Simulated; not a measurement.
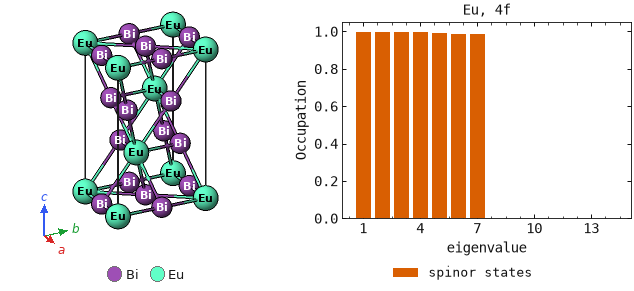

Eigenvalues of the local occupation matrix of the f shell (Löwdin-orthogonalised atomic projectors). The structure is drawn too.

The material is EuBi₃, space group R-3m, 4 atoms in the cell, EuBi3 type.

Level of theory: DFT LDA+U, spin-orbit coupling, plane waves, PAW, Ueff = 4 eV on Eu f, 6×6×6 k mesh, Gaussian smearing of 0.05 eV.

**How many states of the shell are filled, counting eigenvalues over 0.6?**

Counting eigenvalues over 0.6 as filled, Eu has 7 filled f states (f⁷); the eigenvalues sum to 7.0.

The run is magnetic, with a net spin moment of 7.0 μB a cell, so time reversal doesn't pair the spinor levels. Open shells can settle in several states, and this one need not be the lowest.

Time and hardware: the LDA+U single point with spin-orbit coupling behind this (4 atoms in its input) needed 2.6 min on 4 threads of Arm Neoverse V2, with a peak memory of 3.2 GiB. The host was shared, and the program was a development build.
